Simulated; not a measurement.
## Pnma (COD entry) SnSO4, displaced supercell (96 atoms) in motion

How do the atoms of Pnma (COD entry) SnSO4, displaced supercell (96 atoms) move, and what local order do they keep?

Method: Kohn-Sham DFT, PBE, PAW (set soft_2), plane waves.

## Step 1: Starting point

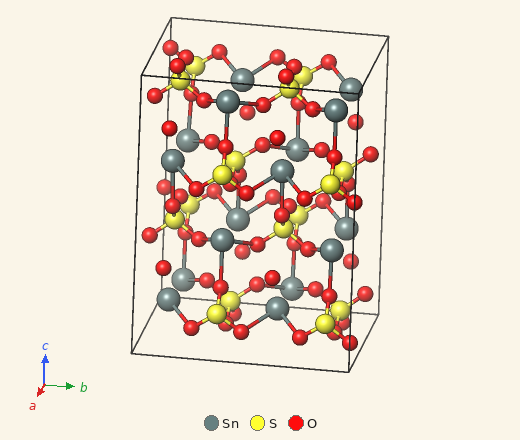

The cell as given, slightly off an axis (tin teal, sulfur yellow, oxygen red). Bonds to atoms that aren't drawn are left out.

The cell holds 96 atoms: 16 Sn, 16 S and 64 O. Its edges and angles: a = 8.799 Å, b = 10.638 Å, c = 14.230 Å, α = 90.0°, β = 90.0°, γ = 90.0°. It derives from SnSO4 (Pnma, COD entry), repeated 1×2×2. Pnma (COD entry) SnSO4 (cell 8.799, 5.319, 7.115, 90, 90, 90), 1 x 2 x 2 conventional cells; every coordinate displaced by a Gaussian of 0.02 Å.

Before any run, some limits are plain. Only the Γ point is sampled, in a cell whose shortest periodic width is 9 Å.

## Step 2: Single point at the start

The forces at the start show how far the geometry lies from a minimum of this functional.

The input, input.yaml:

```yaml
crystal:
  lattice:
    - [8.799, 0.0, 0.0]
    - [0.0, 10.638, 0.0]
    - [0.0, 0.0, 14.23]
  atoms:
    - { symbol: Sn, position: [0.2079, 0.12513, 0.11014] }
    - { symbol: Sn, position: [0.29312, 0.37618, 0.36109] }
    - { symbol: Sn, position: [0.79318, 0.37193, 0.39021] }
    - { symbol: Sn, position: [0.70755, 0.12425, 0.14226] }
    [... 86 atom lines left out ...]
    - { symbol: O, position: [0.91762, 0.75886, 0.59057] }
    - { symbol: O, position: [0.58611, 0.73898, 0.84185] }
    - { symbol: O, position: [0.91109, 0.98755, 0.591] }
    - { symbol: O, position: [0.58705, 0.511, 0.8418] }
    - { symbol: O, position: [0.08834, 0.74126, 0.90795] }
    - { symbol: O, position: [0.41009, 0.76468, 0.66064] }
kpoints:
  mp_grid: { grid: [1, 1, 1] }
hamiltonian:
  xc: pbe
scf:
  occupations: { method: fermi_dirac, width: 0.05 }
output:
  forces: true
  stress: true
```

The run is started by

```bash
$ dft run input.yaml --threads 4 --pin off --max-ram 8192MiB --backend cpu --events-out ev --progress --plain --runs-dir out
```

The job ended after 17 s (4 threads of Arm Neoverse V2, shared host; peak memory 1.8 GiB; 61 s of CPU time).

Read from the output:

```
free energy            : -147103.5705 eV
free energy per atom   : -1532.3289 eV/atom
SCF cycles             : 9
pressure               : -0.5139 GPa
r.m.s. force component : 0.9535 eV/Å
longest force          : 5.388 eV/Å
Fermi energy           : 7.33 eV
```

The r.m.s. force component of 0.95 eV/Å and the pressure of -0.51 GPa set the starting point.

Length of the force by element:

```tsv
element	coordination	atoms	mean length of the force (eV/Å)	spread	least	most
O	all	64	1.17	0.664	0.246	3.30
S	all	16	2.71	1.26	0.475	5.39
Sn	all	16	0.430	0.161	0.128	0.667
```

## Step 3: Dynamics at 400 K

A Nosé–Hoover thermostat steers the temperature while disturbing the dynamics little. The time step is 1.0 fs.

input.yaml: that of step 2 with these lines changed.

```diff
@@ -16 +16,8 @@
   stress: true
+md:
+  timestep: 1.0
+  n_steps: 190
+  ensemble: nvt_nose_hoover
+  temperature: 400
+  initial_velocities: maxwell_boltzmann
+  seed: 6928
```

It took 31 min on 4 threads; peak memory 2 GiB.

The program notes that the SCF threshold is loose for the stress and it switched symmetry off.

Rows from the run:

```tsv
time (fs)	T (K)	potential (meV/atom)	conserved (meV/atom)
0.0	400	0.0	0.00
13.0	381	2.4	-0.01
25.0	386	1.8	-0.02
38.0	326	9.7	0.01
51.0	305	12.7	0.01
63.0	310	12.7	-0.01
76.0	285	16.9	-0.02
89.0	350	9.9	-0.04
101.0	309	16.7	0.01
114.0	352	13.0	0.02
127.0	336	16.8	0.03
139.0	388	11.3	0.00
152.0	376	13.8	0.00
165.0	301	24.2	0.03
177.0	374	15.7	0.01
190.0	354	19.1	0.00
```

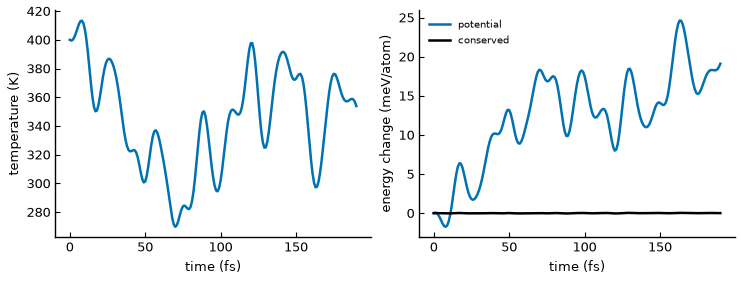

Temperature and energies against time.

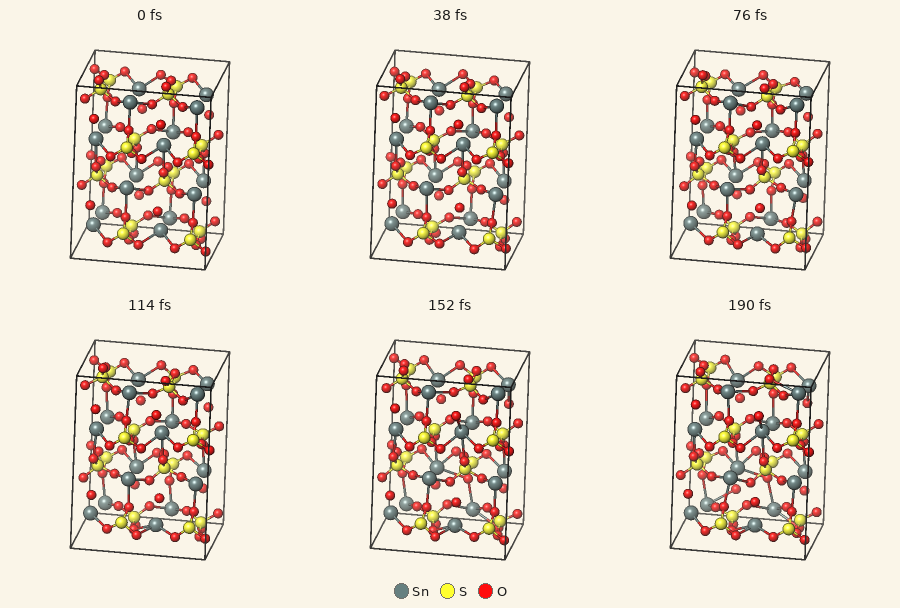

6 frames of the run. Bonds to atoms that aren't drawn are left out.

Mean square displacement from the first frame to the last: Sn 0.10 Å², S 0.028 Å², O 0.057 Å².

Mean square displacement against time lag:

```tsv
time lag (fs)	O (Å²)	S (Å²)	Sn (Å²)
1.0	5.3e-5	3.1e-5	6.9e-6
8.0	0.00311	0.00173	4.4e-4
16.0	0.0102	0.00478	0.00172
24.0	0.0178	0.00670	0.00378
28.0	0.0216	0.00753	0.00509
36.0	0.0299	0.0105	0.00819
44.0	0.0386	0.0147	0.0119
51.0	0.0450	0.0177	0.0155
59.0	0.0510	0.0202	0.0200
67.0	0.0574	0.0237	0.0248
71.0	0.0610	0.0260	0.0273
79.0	0.0685	0.0303	0.0325
87.0	0.0745	0.0325	0.0378
95.0	0.0786	0.0329	0.0431
```

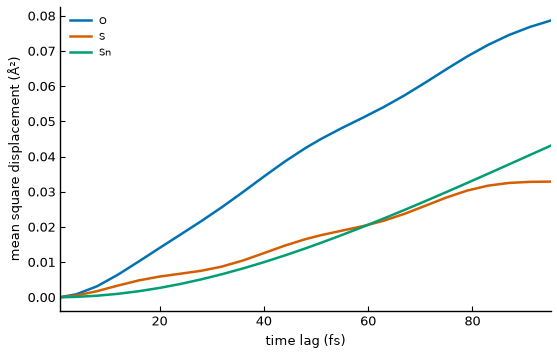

Mean square displacement against time lag.

Over the second half of 190 fs the temperature averages 353 K with swings of 28 K r.m.s. The conserved energy stays within 0.04 meV/atom. From first frame to last Sn has the largest mean square displacement, 0.10 Å² at the end; the farthest move is 0.59 Å. The run spans 0.19 ps, too short for its means to be equilibrium values.

## Step 4: Local order late in the run

The g(r) is a mean over the second half.

Density 4.28 g/cm³, 13.87 Å³ an atom.

Mean of 13 frames. Pair distribution functions g(r), in bins of 0.2 Å:

```tsv
r (Å)	total	O-O	O-S	O-Sn	S-S	S-Sn	Sn-Sn
1.40	1.73	0.00	7.80	0.00	0.00	0.00	0.00
1.60	1.54	0.00	6.95	0.00	0.00	0.00	0.00
1.80	0.00	0.00	0.00	0.00	0.00	0.00	0.00
2.00	0.00	0.00	0.00	0.00	0.00	0.00	0.00
2.20	0.33	0.01	0.00	1.46	0.00	0.00	0.00
2.40	2.07	3.40	0.00	2.53	0.00	0.00	0.00
2.60	0.61	0.92	0.00	0.92	0.00	0.00	0.00
2.80	0.75	0.90	0.00	1.56	0.00	0.00	0.00
3.00	1.27	1.53	0.11	2.41	0.00	0.48	0.00
3.20	1.45	1.67	0.49	1.83	0.00	3.44	0.00
3.40	1.01	0.80	1.14	0.98	0.00	3.28	0.00
3.60	0.68	0.38	0.73	0.70	0.00	3.47	0.00
3.80	0.68	0.46	0.98	0.25	1.06	3.20	0.00
4.00	0.91	0.54	1.80	0.46	2.81	1.50	0.17
4.20	1.18	0.65	2.53	0.89	0.39	1.44	1.46
4.40	1.25	1.05	1.48	1.15	1.83	0.54	4.37
4.60	1.09	1.27	0.47	1.35	1.36	0.18	2.92
4.80	0.89	1.01	0.38	1.46	0.03	0.00	0.90
5.00	0.93	1.28	0.11	1.42	0.18	0.12	0.29
5.20	1.17	1.72	0.37	0.87	2.52	0.49	1.13
5.40	1.30	1.53	1.41	0.37	4.93	0.56	2.00
5.60	1.00	1.05	1.85	0.28	1.41	0.02	0.89
5.80	0.82	0.77	1.54	0.53	0.13	0.05	0.25
6.00	0.77	0.69	1.18	0.79	0.00	0.10	0.88
6.20	0.84	0.62	1.06	1.16	0.00	0.91	0.93
6.40	0.92	0.58	1.31	1.19	0.00	1.16	1.29
6.60	1.04	0.70	1.53	1.18	0.22	1.74	0.91
6.80	1.08	1.18	0.61	1.19	0.91	1.73	1.41
```

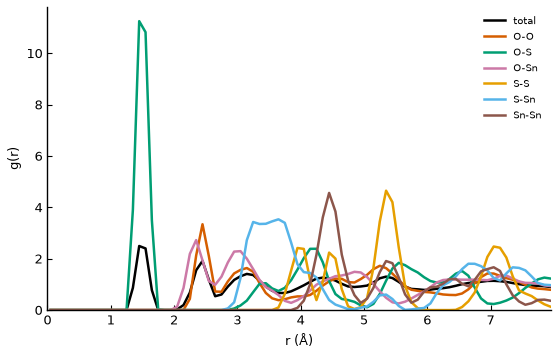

Pair distribution functions, lightly smoothed.

## Step 5: Single point at the last frame

The last frame is solved again with fuller output, to read the electronic structure of a thermally displaced geometry.

The input, input.yaml:

```yaml
crystal:
  lattice:
    - [8.799, 0.0, 0.0]
    - [0.0, 10.638, 0.0]
    - [0.0, 0.0, 14.23]
  atoms:
    - { symbol: Sn, position: [0.2161, 0.16126, 0.10167] }
    - { symbol: Sn, position: [0.31164, 0.3893, 0.35004] }
    - { symbol: Sn, position: [0.81036, 0.40191, 0.39603] }
    - { symbol: Sn, position: [0.71234, 0.10746, 0.15276] }
    [... 86 atom lines left out ...]
    - { symbol: O, position: [0.91099, 0.7532, 0.61431] }
    - { symbol: O, position: [0.5831, 0.74464, 0.84911] }
    - { symbol: O, position: [0.9265, 0.99271, 0.60897] }
    - { symbol: O, position: [0.57469, 0.51666, 0.85884] }
    - { symbol: O, position: [0.06323, 0.72838, 0.90286] }
    - { symbol: O, position: [0.41469, 0.75626, 0.6558] }
kpoints:
  mp_grid: { grid: [1, 1, 1] }
hamiltonian:
  xc: pbe
scf:
  occupations: { method: fermi_dirac, width: 0.05 }
output:
  forces: true
  stress: true
  populations: true
  dos:
    method: { smearing: { sigma: 0.08 } }
    de: 0.1
    projected: { site_lists: { O: [O], S: [S], Sn: [Sn] } }
  eigenvalues: true
  write_density: true
  write_potential: true
  volumetric_format: npy
```

Run time: 27 s. Hardware: 4 threads; peak memory 1.9 GiB.

The run gave:

```
free energy                                      : -147101.7372 eV
free energy per atom                             : -1532.3098 eV/atom
SCF cycles                                       : 9
pressure                                         : 2.923 GPa
r.m.s. force component                           : 0.9789 eV/Å
longest force                                    : 3.824 eV/Å
Fermi energy                                     : 7.382 eV
gap (highest filled to lowest empty level) : 3.608 eV
spilling of the projection                       : 0.01351
```

Length of the force by element:

```tsv
element	coordination	atoms	mean length of the force (eV/Å)	spread	least	most
O	all	64	1.33	0.648	0.189	3.23
S	all	16	2.77	0.693	1.71	3.82
Sn	all	16	0.583	0.267	0.279	1.34
```

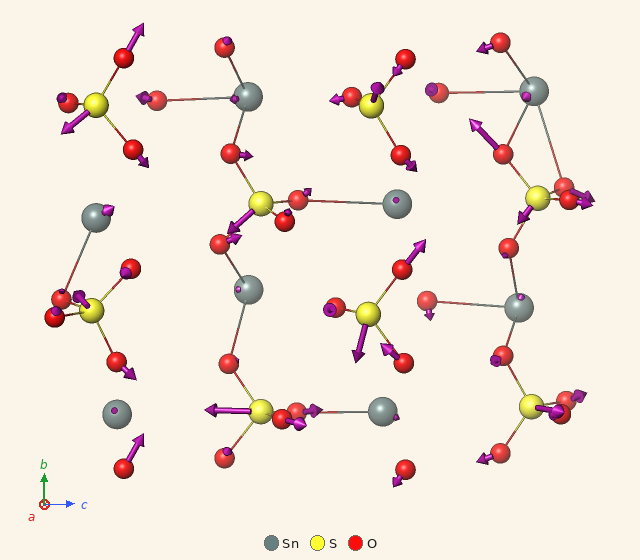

Forces as arrows; the longest in the cell is 3.82 eV/Å. Drawn is a slice 4 Å thick, seen along the normal of the bc plane. Bonds to atoms that aren't drawn are left out.

Löwdin charges by element (they lack the spilled electrons, 0.099 e an atom on average):

```tsv
element	coordination	atoms	mean charge (e)	spread	least	most
O	all	64	-0.733	0.0201	-0.787	-0.697
S	all	16	2.45	0.0334	2.39	2.50
Sn	all	16	1.07	0.0209	1.01	1.10
```

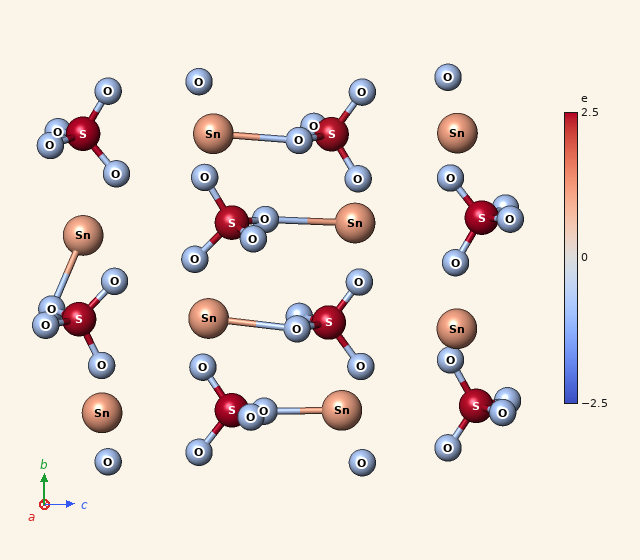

Atoms coloured by Löwdin charge. Drawn is a slice 4 Å thick, seen along the normal of the bc plane. Bonds to atoms that aren't drawn are left out.

Density of states as counts of states in windows of 1 eV (from the Fermi level), total and the larger projections:

```tsv
from (eV)	to (eV)	total	O p	Sn p	S p	Sn s	O s
-10	-9	17.6	9.9	0.5	2.2	2.7	2.0
-9	-8	57.5	34.3	1.4	10.1	2.1	8.7
-8	-7	40.0	23.1	0.7	4.9	5.3	5.2
-7	-6	16.9	11.2	1.0	0.6	2.9	0.9
-6	-5	60.8	51.9	4.4	0.5	1.0	0.8
-5	-4	64.0	57.7	1.5	0.7	1.3	0.5
-4	-3	54.1	46.8	1.1	0.3	4.7	0.4
-3	-2	67.6	57.6	1.5	0.2	7.1	0.3
-2	-1	5.5	3.3	0.3	0.0	1.7	0.0
-1	1	0.0	0.0	0.0	0.0	0.0	0.0
1	2	4.7	0.2	3.6	0.1	0.0	0.6
2	3	27.7	2.0	21.5	1.0	0.1	2.0
3	4	45.7	5.3	34.6	1.6	0.2	2.1
4	5	19.9	3.1	12.9	1.1	0.2	0.9
```

The curve was stored every 0.10 eV, coarse against its broadening of 0.08 eV, so these counts are rough.

Between -26 and -10 eV lie 320 more states.

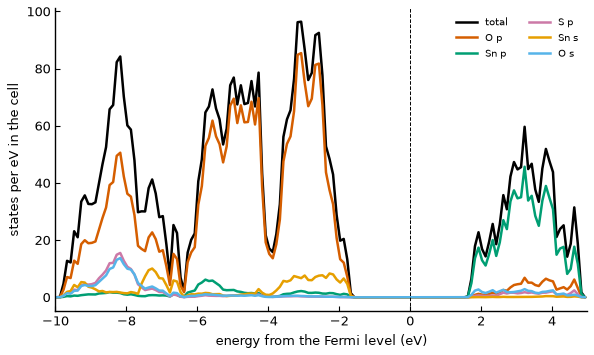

Total and projected density of states, with the broadening of the input.

The levels nearest the highest filled one (over half full), pooled over k-points and spins:

```tsv
level less the highest filled one (eV)	occupation
-0.400	2
-0.350	2
-0.267	2
-0.208	2
-0.0841	2
0	2
3.61	0
3.71	0
3.79	0
3.92	0
4.08	0
4.10	0
```

Mean Löwdin charges: O -0.73, S +2.45, Sn +1.07 e (they miss 1.4 % of the electrons, so they add up to more than the cell's charge). The largest share in the top eV of filled states is O p (83 % of the projected weight), and in the lowest eV of empty states Sn p (79 % of the projected weight).

## Step 6: Results

- mean temperature, second half: 352.5 K
- temperature swing, second half: 28.01 K
- mean pressure, second half: 2.808 GPa
- slope of the conserved energy against time, by least squares: 0.1603 meV/atom/ps
- free energy per atom: -1532.3098 eV/atom
- density: 4.284 g/cm³
- pressure: 2.923 GPa
- r.m.s. force component: 0.9789 eV/Å
- gap (highest filled to lowest empty level): 3.608 eV
- wall time of the 3 DFT runs: 32 min

In words: Over the second half of 190 fs the temperature averages 353 K with swings of 28 K r.m.s. The conserved energy stays within 0.04 meV/atom. The run spans 0.19 ps, too short for its means to be equilibrium values. Between filled and empty levels lie 3.61 eV at Γ alone; the mesh holds the band edges only if they fold onto it, so the gap at this level can be narrower or closed, while semilocal functionals tend to narrow gaps against experiment.

Caveats: The published positions, changed by the recipe (random displacements or longer bonds to H), lie far from the minimum at this level of theory. The pressure of 2.9 GPa is that of one thermal frame at a volume set beforehand, without the kinetic term.

[Logs are printed without paths, hosts, clocks, repeated set-up lines and the standing remarks that a program may print on its own settings, such as how far it seeks lower states.]

[Hosts, paths, dates, database ids (printed as entryN), source tags and the programs' standing remarks are cut or masked in the printed files.]
